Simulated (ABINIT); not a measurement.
# Hubbard response calculation, with input and output: MnO (part 1 of 3)

MnO (Fm-3m, 2 atoms in the cell), computed with Kohn-Sham DFT of a periodic cell, PBE, DFT+U, unnamed-code PAW PBE default generated set, frozen core, spin-polarised (ABINIT 10.8.3).

The structure derives from an entry of the Crystallography Open Database.

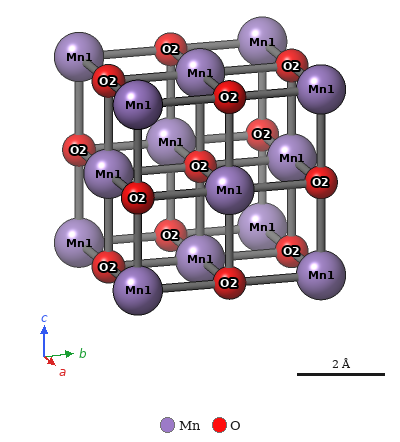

Fig. 1: The structure as given in the input (ball-and-stick view of the cell 4 times as large as that of the calculation, set on its symmetry axes, seen slightly off an axis; atoms are numbered from 1 in the order of the input). An atom can appear more than once, as a periodic image.

**Input file**
```
ndtset 2

pp_dirpath "./"
pseudos "Mn.GGA_PBE-dft.xml, O.GGA_PBE-dft.xml"

acell 5.938243253 5.938243253 5.938243253
rprim
     0.0000000000     0.7071067812     0.7071067812
     0.7071067812     0.0000000000     0.7071067812
     0.7071067812     0.7071067812     0.0000000000
ntypat 2
znucl 25 8
natom 2
typat 1 2
xred
            0.0            0.0            0.0
            1/2            1/2            1/2

ecut 14.0
pawecutdg 28.0
pawxcdev 0
pawovlp 30

kptopt 2
ngkpt 5 5 5
nshiftk 1
shiftk 0.0 0.0 0.0

ixc 11

nband 16
occopt 3
tsmear 0.00183747

nsppol 2
spinat
     0.0000000000     0.0000000000     4.0000000000
     0.0000000000     0.0000000000     0.0000000000
nsym 1

usepawu 1
lpawu 2 -1
upawu 0.0 0.0 eV
jpawu 0.0 0.0 eV
dmatpuopt 3

nstep 120
tolvrs 1.0e-9

prteig 0
prtebands 0
prtden 0
prtwf 0

irdwfk 1
macro_uj 1
pawujat 1
pawujv1 -0.1 eV
pawujv2 0.1 eV
```

**File gs.abi**
```
pp_dirpath "./"
pseudos "Mn.GGA_PBE-dft.xml, O.GGA_PBE-dft.xml"

acell 5.938243253 5.938243253 5.938243253
rprim
     0.0000000000     0.7071067812     0.7071067812
     0.7071067812     0.0000000000     0.7071067812
     0.7071067812     0.7071067812     0.0000000000
ntypat 2
znucl 25 8
natom 2
typat 1 2
xred
            0.0            0.0            0.0
            1/2            1/2            1/2

ecut 14.0
pawecutdg 28.0
pawxcdev 0
pawovlp 30

kptopt 2
ngkpt 5 5 5
nshiftk 1
shiftk 0.0 0.0 0.0

ixc 11

nband 16
occopt 3
tsmear 0.00183747

nsppol 2
spinat
     0.0000000000     0.0000000000     4.0000000000
     0.0000000000     0.0000000000     0.0000000000
nsym 1

usepawu 1
lpawu 2 -1
upawu 0.0 0.0 eV
jpawu 0.0 0.0 eV
dmatpuopt 3

nstep 120
tolvrs 1.0e-9

prteig 0
prtebands 0
prtden 0
```

Run on 1 thread of Intel Xeon (Granite Rapids), 16 GiB of memory available, shared host.

Run as:
```bash
abinit gs.abi > log 2>&1
ln -s gso_WFK runi_DS1_WFK
ln -s gso_WFK runi_DS2_WFK
abinit run.abi > log 2>&1
lruj runo_DS1_LRUJ.nc runo_DS2_LRUJ.nc > lruj.log 2>&1
```

**The program's output**
```
.Version 10.8.3 of ABINIT
 DATASET    1 : space group P1 (#  1); Bravais aP (primitive triclinic)
================================================================================
 Values of the parameters that define the memory need for DATASET  1.
     intxc =       0    ionmov =       0      iscf =      17    lmnmax =      31
     lnmax =       9     mgfft =      24  mpssoang =       4    mqgrid =    3001
     natom =       2  nloc_mem =       2    nspden =       2   nspinor =       1
    nsppol =       2      nsym =       1    n1xccc =       1    ntypat =       2
    occopt =       3   xclevel =       2
       mpw =         377          nfft =       13824          nkpt =          63
 PAW method is used; the additional fine FFT grid is defined by:
   mgfftf=        30    nfftf =     27000
================================================================================
================================================================================

 DATASET    2 : space group P1 (#  1); Bravais aP (primitive triclinic)
================================================================================
 Values of the parameters that define the memory need for DATASET  2.
     intxc =       0    ionmov =       0      iscf =      17    lmnmax =      31
     lnmax =       9     mgfft =      24  mpssoang =       4    mqgrid =    3001
     natom =       2  nloc_mem =       2    nspden =       2   nspinor =       1
    nsppol =       2      nsym =       1    n1xccc =       1    ntypat =       2
    occopt =       3   xclevel =       2
       mpw =         377          nfft =       13824          nkpt =          63
 PAW method is used; the additional fine FFT grid is defined by:
   mgfftf=        30    nfftf =     27000
================================================================================
================================================================================

--------------------------------------------------------------------------------
------------- Echo of variables that govern the present computation ------------
--------------------------------------------------------------------------------
 -outvars: echo values of preprocessed input variables --------
            acell      5.9382432530E+00  5.9382432530E+00  5.9382432530E+00 Bohr
              amu      5.49380500E+01  1.59994000E+01
         atvshift1      -0.00367   -0.00367   -0.00367   -0.00367   -0.00367
                        -0.00367   -0.00367   -0.00367   -0.00367   -0.00367
                         0.00000    0.00000    0.00000    0.00000    0.00000
                         0.00000    0.00000    0.00000    0.00000    0.00000
         atvshift2       0.00367    0.00367    0.00367    0.00367    0.00367
                         0.00367    0.00367    0.00367    0.00367    0.00367
                         0.00000    0.00000    0.00000    0.00000    0.00000
                         0.00000    0.00000    0.00000    0.00000    0.00000
           diemix      4.50000000E-01
        dmatpuopt           3
             ecut      1.40000000E+01 Hartree
           irdwfk           1
                       outvar_i_n : Printing only first  50 k-points.
              ixc          11
           jdtset        1    2
                       outvar_i_n : Printing only first  50 k-points.
           kptopt           2
         kptrlatt        5    0    0      0    5    0      0    0    5
          kptrlen      2.96912163E+01
            lpawu           2      -1
         macro_uj        1
            natom           2
            nband          16
        natvshift        5
           ndtset           2
            ngfft          24      24      24
          ngfftdg          30      30      30
             nkpt          63
           nspden           2
           nsppol           2
            nstep         120
             nsym           1
           ntypat           2
                       prtocc : prtvol=0, do not print more k-points.
                       1.000000  1.000000  1.000000  1.000000  1.000000  1.000000
                       1.000000  1.000000  1.000000  1.000000  1.000000  0.000000
                       0.000000  0.000000  0.000000  0.000000
                       1.000000  1.000000  1.000000  1.000000  1.000000  1.000000
                       1.000000  1.000000  1.000000  1.000000  1.000000  0.000000
                       0.000000  0.000000  0.000000  0.000000
                       1.000000  1.000000  1.000000  1.000000  1.000000  1.000000
                       1.000000  1.000000  1.000000  1.000000  1.000000  0.000000
                       0.000000  0.000000  0.000000  0.000000
                       1.000000  1.000000  1.000000  1.000000  1.000000  1.000000
                       1.000000  1.000000  1.000000  1.000000  1.000000  0.000000
                       0.000000  0.000000  0.000000  0.000000
                       1.000000  1.000000  1.000000  1.000000  1.000000  1.000000
                       1.000000  1.000000  1.000000  1.000000  1.000000  0.000000
                       0.000000  0.000000  0.000000  0.000000
                       1.000000  1.000000  1.000000  1.000000  1.000000  1.000000
                       1.000000  1.000000  1.000000  1.000000  1.000000  0.000000
                       0.000000  0.000000  0.000000  0.000000
                       1.000000  1.000000  1.000000  1.000000  1.000000  1.000000
                       1.000000  1.000000  1.000000  1.000000  1.000000  0.000000
                       0.000000  0.000000  0.000000  0.000000
                       1.000000  1.000000  1.000000  1.000000  1.000000  1.000000
                       1.000000  1.000000  1.000000  1.000000  1.000000  0.000000
                       0.000000  0.000000  0.000000  0.000000
                       1.000000  1.000000  1.000000  1.000000  1.000000  1.000000
                       1.000000  1.000000  1.000000  1.000000  1.000000  0.000000
                       0.000000  0.000000  0.000000  0.000000
                       1.000000  1.000000  1.000000  1.000000  1.000000  1.000000
                       1.000000  1.000000  1.000000  1.000000  1.000000  0.000000
                       0.000000  0.000000  0.000000  0.000000
                       1.000000  1.000000  1.000000  1.000000  1.000000  1.000000
                       1.000000  1.000000  1.000000  1.000000  1.000000  0.000000
                       0.000000  0.000000  0.000000  0.000000
                       1.000000  1.000000  1.000000  1.000000  1.000000  1.000000
                       1.000000  1.000000  1.000000  1.000000  1.000000  0.000000
                       0.000000  0.000000  0.000000  0.000000
                       1.000000  1.000000  1.000000  1.000000  1.000000  1.000000
                       1.000000  1.000000  1.000000  1.000000  1.000000  0.000000
                       0.000000  0.000000  0.000000  0.000000
                       1.000000  1.000000  1.000000  1.000000  1.000000  1.000000
                       1.000000  1.000000  1.000000  1.000000  0.000000  0.000000
                       0.000000  0.000000  0.000000  0.000000
                       1.000000  1.000000  1.000000  1.000000  1.000000  1.000000
                       1.000000  1.000000  1.000000  1.000000  0.000000  0.000000
                       0.000000  0.000000  0.000000  0.000000
                       1.000000  1.000000  1.000000  1.000000  1.000000  1.000000
                       1.000000  1.000000  1.000000  1.000000  0.000000  0.000000
                       0.000000  0.000000  0.000000  0.000000
                       1.000000  1.000000  1.000000  1.000000  1.000000  1.000000
                       1.000000  1.000000  1.000000  1.000000  0.000000  0.000000
                       0.000000  0.000000  0.000000  0.000000
                       1.000000  1.000000  1.000000  1.000000  1.000000  1.000000
                       1.000000  1.000000  1.000000  1.000000  0.000000  0.000000
                       0.000000  0.000000  0.000000  0.000000
                       1.000000  1.000000  1.000000  1.000000  1.000000  1.000000
                       1.000000  1.000000  1.000000  1.000000  0.000000  0.000000
                       0.000000  0.000000  0.000000  0.000000
                       1.000000  1.000000  1.000000  1.000000  1.000000  1.000000
                       1.000000  1.000000  1.000000  1.000000  0.000000  0.000000
                       0.000000  0.000000  0.000000  0.000000
                       1.000000  1.000000  1.000000  1.000000  1.000000  1.000000
                       1.000000  1.000000  1.000000  1.000000  0.000000  0.000000
                       0.000000  0.000000  0.000000  0.000000
                       1.000000  1.000000  1.000000  1.000000  1.000000  1.000000
                       1.000000  1.000000  1.000000  1.000000  0.000000  0.000000
                       0.000000  0.000000  0.000000  0.000000
                       1.000000  1.000000  1.000000  1.000000  1.000000  1.000000
                       1.000000  1.000000  1.000000  1.000000  0.000000  0.000000
                       0.000000  0.000000  0.000000  0.000000
                       1.000000  1.000000  1.000000  1.000000  1.000000  1.000000
                       1.000000  1.000000  1.000000  1.000000  0.000000  0.000000
                       0.000000  0.000000  0.000000  0.000000
                       1.000000  1.000000  1.000000  1.000000  1.000000  1.000000
                       1.000000  1.000000  1.000000  1.000000  0.000000  0.000000
                       0.000000  0.000000  0.000000  0.000000
                       1.000000  1.000000  1.000000  1.000000  1.000000  1.000000
                       1.000000  1.000000  1.000000  1.000000  0.000000  0.000000
                       0.000000  0.000000  0.000000  0.000000
                       1.000000  1.000000  1.000000  1.000000  1.000000  1.000000
                       1.000000  1.000000  1.000000  1.000000  0.000000  0.000000
                       0.000000  0.000000  0.000000  0.000000
                       1.000000  1.000000  1.000000  1.000000  1.000000  1.000000
                       1.000000  1.000000  1.000000  1.000000  0.000000  0.000000
                       0.000000  0.000000  0.000000  0.000000
                       1.000000  1.000000  1.000000  1.000000  1.000000  1.000000
                       1.000000  1.000000  1.000000  1.000000  0.000000  0.000000
                       0.000000  0.000000  0.000000  0.000000
                       1.000000  1.000000  1.000000  1.000000  1.000000  1.000000
                       1.000000  1.000000  1.000000  1.000000  0.000000  0.000000
                       0.000000  0.000000  0.000000  0.000000
                       1.000000  1.000000  1.000000  1.000000  1.000000  1.000000
                       1.000000  1.000000  1.000000  1.000000  0.000000  0.000000
                       0.000000  0.000000  0.000000  0.000000
                       1.000000  1.000000  1.000000  1.000000  1.000000  1.000000
                       1.000000  1.000000  1.000000  1.000000  0.000000  0.000000
                       0.000000  0.000000  0.000000  0.000000
                       1.000000  1.000000  1.000000  1.000000  1.000000  1.000000
                       1.000000  1.000000  1.000000  1.000000  0.000000  0.000000
                       0.000000  0.000000  0.000000  0.000000
                       1.000000  1.000000  1.000000  1.000000  1.000000  1.000000
                       1.000000  1.000000  1.000000  1.000000  0.000000  0.000000
                       0.000000  0.000000  0.000000  0.000000
                       1.000000  1.000000  1.000000  1.000000  1.000000  1.000000
                       1.000000  1.000000  1.000000  1.000000  0.000000  0.000000
                       0.000000  0.000000  0.000000  0.000000
                       1.000000  1.000000  1.000000  1.000000  1.000000  1.000000
                       1.000000  1.000000  1.000000  1.000000  0.000000  0.000000
                       0.000000  0.000000  0.000000  0.000000
                       1.000000  1.000000  1.000000  1.000000  1.000000  1.000000
                       1.000000  1.000000  1.000000  1.000000  0.000000  0.000000
                       0.000000  0.000000  0.000000  0.000000
                       1.000000  1.000000  1.000000  1.000000  1.000000  1.000000
                       1.000000  1.000000  1.000000  1.000000  0.000000  0.000000
                       0.000000  0.000000  0.000000  0.000000
                       1.000000  1.000000  1.000000  1.000000  1.000000  1.000000
                       1.000000  1.000000  1.000000  1.000000  0.000000  0.000000
                       0.000000  0.000000  0.000000  0.000000
                       1.000000  1.000000  1.000000  1.000000  1.000000  1.000000
                       1.000000  1.000000  1.000000  1.000000  0.000000  0.000000
                       0.000000  0.000000  0.000000  0.000000
                       1.000000  1.000000  1.000000  1.000000  1.000000  1.000000
                       1.000000  1.000000  1.000000  1.000000  0.000000  0.000000
                       0.000000  0.000000  0.000000  0.000000
                       1.000000  1.000000  1.000000  1.000000  1.000000  1.000000
                       1.000000  1.000000  1.000000  1.000000  0.000000  0.000000
                       0.000000  0.000000  0.000000  0.000000
                       1.000000  1.000000  1.000000  1.000000  1.000000  1.000000
                       1.000000  1.000000  1.000000  1.000000  0.000000  0.000000
                       0.000000  0.000000  0.000000  0.000000
                       1.000000  1.000000  1.000000  1.000000  1.000000  1.000000
                       1.000000  1.000000  1.000000  1.000000  0.000000  0.000000
                       0.000000  0.000000  0.000000  0.000000
                       1.000000  1.000000  1.000000  1.000000  1.000000  1.000000
                       1.000000  1.000000  1.000000  1.000000  0.000000  0.000000
                       0.000000  0.000000  0.000000  0.000000
                       1.000000  1.000000  1.000000  1.000000  1.000000  1.000000
                       1.000000  1.000000  1.000000  1.000000  0.000000  0.000000
                       0.000000  0.000000  0.000000  0.000000
```

Timing: the ABINIT run behind this (2 atoms in its input) took 2.2 min on one thread of Intel Xeon 6975P-C (Granite Rapids). The machine was shared, so the time is rough.
